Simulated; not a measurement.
# C2H5BBrN: one molecule under many settings

How do the results and run time of C2H5BBrN respond when the settings are drawn wide?

Program: an electronic-structure code, Gaussian basis. Level of theory: the settings change from run to run. These are calculated values, not measurements.

### Step 1. The relaxed structure

The geometry comes from an earlier relaxation with PBE0-D4 in a triple-zeta def2 set; it is a stationary point, not always the lowest conformer.

SMILES `NB1CC1Br`, 10 atoms, charge 0, spin multiplicity 1.

Atoms are counted from 1 here; the program's logs count them from 0.

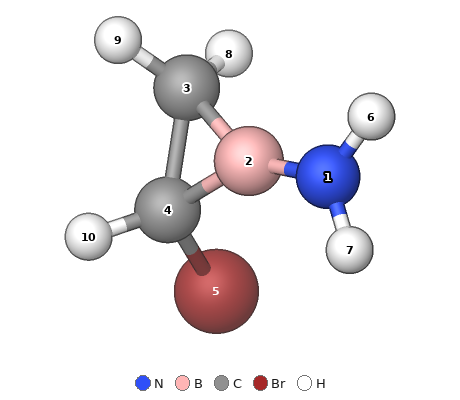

The structure; nitrogen blue, boron pink, carbon grey, bromine red, hydrogen white; atoms are numbered from 1 in the order of the file.

As a file:

```xyz
10
charge 0, multiplicity 1
N    -1.10546    0.40989    1.36990
B    -0.17772    0.08004    0.41462
C     0.70654   -0.95285   -0.28884
C     0.58593    0.47980   -0.84498
Br   -0.36237    0.75133   -2.49837
H    -1.42447   -0.23508    2.07287
H    -1.55078    1.31159    1.40578
H     0.22430   -1.74690   -0.85315
H     1.69811   -1.22657    0.05992
H     1.48902    1.07755   -0.83476
```

### Step 2. RPA/6-31G

This run has the search for lower states set to light.

in.yaml reads:

```yaml
crystal:
  periodic: [false, false, false]
  atoms:
    - {symbol: N, position_ang: [-1.105459, 0.409888, 1.369904]}
    - {symbol: B, position_ang: [-0.177715, 0.080042, 0.414620]}
    - {symbol: C, position_ang: [0.706535, -0.952845, -0.288840]}
    - {symbol: C, position_ang: [0.585927, 0.479803, -0.844980]}
    - {symbol: Br, position_ang: [-0.362368, 0.751328, -2.498374]}
    - {symbol: H, position_ang: [-1.424472, -0.235085, 2.072871]}
    - {symbol: H, position_ang: [-1.550778, 1.311586, 1.405780]}
    - {symbol: H, position_ang: [0.224299, -1.746899, -0.853145]}
    - {symbol: H, position_ang: [1.698113, -1.226571, 0.059925]}
    - {symbol: H, position_ang: [1.489019, 1.077554, -0.834760]}
basis:
  gaussian: {orbitals: 6-31G}
hamiltonian: {xc: {name: HF}}
correlation: {method: rpa}
scf: {lower_state_search: light}
```

Launch:

```console
$ dft run in.yaml --threads 4 --pin off --events-out ev --progress --plain --max-ram 10444MiB
```

The program printed:

```text
Functional definition: HF
  name "HF"
  cite "Fock, Z. Phys. 61, 126 (1930) doi:10.1007/BF01340294"
  parent pbe
  exchange = exact_x
  correlation = 0
931 factors; integrals over basis functions are off by at most 4.4e-4 eV
mean field evaluation 1: about -74278.6711 eV, gradient 2.8e1 eV
mean field evaluation 2: about -74278.6714 eV, gradient 2.8e1 eV
mean field evaluation 4: about -74280.8653 eV, gradient 3.0e0 eV
mean field evaluation 8: about -74280.8973 eV, gradient 2.5e-4 eV
mean field -74280.89731840 eV, -2729.7726270506 hartree, gradient 1.9e-6 eV, S^2 0.000000; 0 other end points of the search recorded, 0 dependent functions left out
13 core orbitals not correlated: weight in the atoms' cores, before any rotation towards them, 1.000 or more for the frozen orbitals, at most 0.000 for the correlated occupied ones
reference -74280.89731840 eV, -2729.7726270506 hartree; 19, 19 occupied and 43, 43 virtual orbitals, 931 factors
Total energy: -74296.05881047 eV, -2730.3298016073 hartree
```

Run time: 0.55 s. Hardware: 4 threads of Intel Xeon 6975P-C, shared host; peak memory 0.47 GiB.

### Step 3. rPW86-PBE/pcseg-2

Set apart from the defaults: D3(BJ) dispersion.

in.yaml: that of step 2 with these lines changed.

```diff
@@ -14,5 +14,4 @@
 basis:
-  gaussian: {orbitals: 6-31G}
-hamiltonian: {xc: {name: HF}}
-correlation: {method: rpa}
-scf: {lower_state_search: light}
+  gaussian: {orbitals: pcseg-2}
+hamiltonian: {xc: {name: rPW86-PBE}, dispersion: d3bj}
+output: {forces: true}
```

Same command.

The program printed, cut to the lines that bear on the results:

```text
Functional definition: rPW86-PBE
  name "rPW86-PBE"
  cite "Murray, Lee & Langreth, J. Chem. Theory Comput. 5, 2754 (2009) doi:10.1021/ct900365q"
  cite "Perdew, Burke & Ernzerhof, Phys. Rev. Lett. 77, 3865 (1996) doi:10.1103/PhysRevLett.77.3865"
  parent pbe
[...]
1279 factors; their error is unknown
[...]
mean field -74403.93137091 eV, -2734.2940450849 hartree, gradient 3.6e-5 eV, S^2 0.000000; 0 other end points of the search recorded, 0 dependent functions left out
[...]
reference -74403.93149149 eV, -2734.2940495162 hartree; 32, 32 occupied and 201, 201 virtual orbitals, 1279 factors
Total energy: -74404.14706245 eV, -2734.3019716028 hartree
Atom 0 at    -1.105459     0.409888     1.369904 Å, force    -0.037190     0.009598     0.042934 eV/Å
Atom 1 at    -0.177715     0.080042     0.414620 Å, force     0.153420    -0.009789    -0.102464 eV/Å
Atom 2 at     0.706535    -0.952845    -0.288840 Å, force     0.071724    -0.271739     0.097046 eV/Å
Atom 3 at     0.585927     0.479803    -0.844980 Å, force     0.255241     0.160398     0.392595 eV/Å
Atom 4 at    -0.362368     0.751328    -2.498374 Å, force    -0.352230     0.134892    -0.649691 eV/Å
Atom 5 at    -1.424472    -0.235085     2.072871 Å, force    -0.106675    -0.139282     0.193525 eV/Å
Atom 6 at    -1.550778     1.311586     1.405780 Å, force    -0.132764     0.218271     0.038995 eV/Å
Atom 7 at     0.224299    -1.746899    -0.853145 Å, force    -0.022777    -0.096794    -0.038531 eV/Å
Atom 8 at     1.698113    -1.226571     0.059925 Å, force     0.086535    -0.056286     0.020693 eV/Å
Atom 9 at     1.489019     1.077554    -0.834760 Å, force     0.084716     0.050731     0.004898 eV/Å
Dipole moment:    -0.097237    -0.020682     0.663923 e Å
```

Wall time 3.1 s (4 threads of Intel Xeon 6975P-C, shared host); peak memory 0.47 GiB.

Largest force 0.751 eV/Å, dipole 3.22 D.

### Step 4. HF/def2-TZVPP

Options: high accuracy.

in.yaml: that of step 3 with these lines changed.

```diff
@@ -14,4 +14,5 @@
 basis:
-  gaussian: {orbitals: pcseg-2}
-hamiltonian: {xc: {name: rPW86-PBE}, dispersion: d3bj}
+  gaussian: {orbitals: def2-TZVPP}
+hamiltonian: {xc: {name: HF}}
+accuracy: high
 output: {forces: true}
```

Same command.

The program printed, cut to the lines that bear on the results:

```text
Functional definition: HF
  name "HF"
  cite "Fock, Z. Phys. 61, 126 (1930) doi:10.1007/BF01340294"
  parent pbe
[...]
4100 factors; integrals over basis functions are off by at most 4.1e-8 eV
[...]
mean field -74294.11287362 eV, -2730.2582897472 hartree, gradient 3.7e-8 eV, S^2 0.000000; 0 other end points of the search recorded, 0 dependent functions left out
[...]
reference -74294.11287362 eV, -2730.2582897472 hartree; 32, 32 occupied and 210, 210 virtual orbitals, 4100 factors
Total energy: -74294.11287362 eV, -2730.2582897472 hartree
Atom 0 at    -1.105459     0.409888     1.369904 Å, force    -0.507495     0.194380     0.524778 eV/Å
Atom 1 at    -0.177715     0.080042     0.414620 Å, force    -0.087825     0.010253     0.138304 eV/Å
Atom 2 at     0.706535    -0.952845    -0.288840 Å, force     0.183845    -0.526995    -0.069118 eV/Å
Atom 3 at     0.585927     0.479803    -0.844980 Å, force     0.411800     0.341022    -0.056633 eV/Å
Atom 4 at    -0.362368     0.751328    -2.498374 Å, force    -0.034184     0.018562    -0.097562 eV/Å
Atom 5 at    -1.424472    -0.235085     2.072871 Å, force     0.229019     0.454150    -0.504381 eV/Å
Atom 6 at    -1.550778     1.311586     1.405780 Å, force     0.314616    -0.637201    -0.021476 eV/Å
Atom 7 at     0.224299    -1.746899    -0.853145 Å, force     0.186146     0.278777     0.170414 eV/Å
Atom 8 at     1.698113    -1.226571     0.059925 Å, force    -0.332682     0.105741    -0.090358 eV/Å
Atom 9 at     1.489019     1.077554    -0.834760 Å, force    -0.363239    -0.238689     0.006033 eV/Å
Dipole moment:    -0.056871    -0.033055     0.704784 e Å
```

Run time: 11 s. Hardware: 4 threads of Intel Xeon 6975P-C, shared host; peak memory 1.6 GiB.

Largest force 0.755 eV/Å, dipole 3.40 D.

### Step 5. revPBE0/x2c-TZVPPall

Options: charge -1, multiplicity 2, D4 dispersion, high accuracy.

in.yaml: that of step 4 with these lines changed.

```diff
@@ -14,4 +14,6 @@
 basis:
-  gaussian: {orbitals: def2-TZVPP}
-hamiltonian: {xc: {name: HF}}
+  gaussian: {orbitals: x2c-TZVPPall}
+total_charge: -1
+magnetization: {spin_polarized: true, initial_magnetization: 1}
+hamiltonian: {xc: {name: revPBE0}, dispersion: d4}
 accuracy: high
```

Launched as before.

The program printed, cut to the lines that bear on the results:

```text
Functional definition: revPBE0
  name "revPBE0"
  cite "Zhang & Yang, Phys. Rev. Lett. 80, 890 (1998) doi:10.1103/PhysRevLett.80.890"
  cite "Adamo & Barone, J. Chem. Phys. 110, 6158 (1999) doi:10.1063/1.478522"
  cite "Perdew, Burke & Ernzerhof, Phys. Rev. Lett. 77, 3865 (1996) doi:10.1103/PhysRevLett.77.3865"
[...]
4100 factors; integrals over basis functions are off by at most 4.1e-8 eV
[...]
mean field -75238.19762766 eV, -2764.9527645345 hartree, gradient 6.3e-8 eV, S^2 0.753850; 5 other end points of the search recorded, 0 dependent functions left out
[...]
reference -75238.19763126 eV, -2764.9527646668 hartree; 33, 32 occupied and 209, 210 virtual orbitals, 4100 factors
Total energy: -75238.74106832 eV, -2764.9727356105 hartree
Relativity: scalar
Atom 0 at    -1.105459     0.409888     1.369904 Å, force    -2.018762     0.521743     1.918373 eV/Å
Atom 1 at    -0.177715     0.080042     0.414620 Å, force     2.855168     0.353441    -2.011431 eV/Å
Atom 2 at     0.706535    -0.952845    -0.288840 Å, force    -0.170911     0.278471     0.275986 eV/Å
Atom 3 at     0.585927     0.479803    -0.844980 Å, force     0.537661    -0.774572     4.300382 eV/Å
Atom 4 at    -0.362368     0.751328    -2.498374 Å, force    -1.570656     0.501197    -3.459812 eV/Å
Atom 5 at    -1.424472    -0.235085     2.072871 Å, force    -0.111614     0.115805    -0.124365 eV/Å
Atom 6 at    -1.550778     1.311586     1.405780 Å, force     0.068047    -0.161868     0.062343 eV/Å
Atom 7 at     0.224299    -1.746899    -0.853145 Å, force     0.060749    -0.436191    -0.697604 eV/Å
Atom 8 at     1.698113    -1.226571     0.059925 Å, force     0.354897    -0.508498     0.185073 eV/Å
Atom 9 at     1.489019     1.077554    -0.834760 Å, force    -0.004577     0.110471    -0.448944 eV/Å
Dipole moment:    -0.260338     0.203066     0.096970 e Å
```

Wall time 25 s (4 threads of Intel Xeon 6975P-C, shared host); peak memory 2 GiB.

Largest force 4.403 eV/Å, ⟨S²⟩ 0.754.

### Step 6. B2GP-PLYP/pcseg-2

Options: multiplicity 3, atoms shaken by 0.03 Å, high accuracy.

in.yaml reads:

```yaml
crystal:
  periodic: [false, false, false]
  atoms:
    - {symbol: N, position_ang: [-1.116711, 0.358815, 1.356514]}
    - {symbol: B, position_ang: [-0.164320, 0.072921, 0.382333]}
    - {symbol: C, position_ang: [0.678335, -0.854681, -0.285573]}
    - {symbol: C, position_ang: [0.597515, 0.509622, -0.870008]}
    - {symbol: Br, position_ang: [-0.400040, 0.752903, -2.448939]}
    - {symbol: H, position_ang: [-1.419964, -0.210609, 2.031506]}
    - {symbol: H, position_ang: [-1.548835, 1.315559, 1.445062]}
    - {symbol: H, position_ang: [0.255633, -1.726611, -0.892300]}
    - {symbol: H, position_ang: [1.745078, -1.269747, 0.094510]}
    - {symbol: H, position_ang: [1.549039, 1.091836, -0.872184]}
basis:
  gaussian: {orbitals: pcseg-2}
magnetization: {spin_polarized: true, initial_magnetization: 2}
hamiltonian: {xc: {name: B2GP-PLYP}}
accuracy: high
output: {forces: true}
```

Same command.

The program printed, cut to the lines that bear on the results:

```text
Functional definition: B2GP-PLYP
  name "B2GP-PLYP"
  cite "Karton, Tarnopolsky, Lamère, Schatz & Martin, J. Phys. Chem. A 112, 12868 (2008) doi:10.1021/jp801805p"
  cite "Becke, Phys. Rev. A 38, 3098 (1988) doi:10.1103/PhysRevA.38.3098"
  cite "Lee, Yang & Parr, Phys. Rev. B 37, 785 (1988) doi:10.1103/PhysRevB.37.785"
[...]
4113 factors; integrals over basis functions are off by at most 2.9e-8 eV
[...]
mean field -74336.22755001 eV, -2731.8059755582 hartree, gradient 2.3e-8 eV, S^2 2.017475; 3 other end points of the search recorded, 0 dependent functions left out
13 core orbitals not correlated: weight in the atoms' cores, before any rotation towards them, 1.000 or more for the frozen orbitals, at most 0.000 for the correlated occupied ones
reference -74336.22757094 eV, -2731.8059763273 hartree; 20, 18 occupied and 200, 202 virtual orbitals, 4113 factors
[...]
Atom 0 at    -1.116711     0.358815     1.356514 Å, force    -0.160331     5.158245    -2.499115 eV/Å
Atom 1 at    -0.164320     0.072921     0.382333 Å, force    -2.063548     0.658597     3.366076 eV/Å
Atom 2 at     0.678335    -0.854681    -0.285573 Å, force     3.323388    -3.680857    -1.273064 eV/Å
Atom 3 at     0.597515     0.509622    -0.870008 Å, force     3.795946    -0.742405     0.734914 eV/Å
Atom 4 at    -0.400040     0.752903    -2.448939 Å, force    -1.547589     0.752553    -2.550157 eV/Å
Atom 5 at    -1.419964    -0.210609     2.031506 Å, force    -1.054160    -2.688990     2.727272 eV/Å
Atom 6 at    -1.548835     1.315559     1.445062 Å, force     0.865368    -1.804052    -0.232266 eV/Å
Atom 7 at     0.255633    -1.726611    -0.892300 Å, force     0.082602     1.124103     0.208269 eV/Å
Atom 8 at     1.745078    -1.269747     0.094510 Å, force    -1.908432     1.133759    -0.395640 eV/Å
Atom 9 at     1.549039     1.091836    -0.872184 Å, force    -1.333243     0.089049    -0.086290 eV/Å
Dipole moment:    -0.047091     0.115314     0.401141 e Å
```

Wall time 69 s (4 threads of Intel Xeon 6975P-C, shared host); peak memory 2.1 GiB.

Largest force 5.734 eV/Å, dipole 2.02 D, ⟨S²⟩ 2.017.

(Part 1 of 2 ends here.)
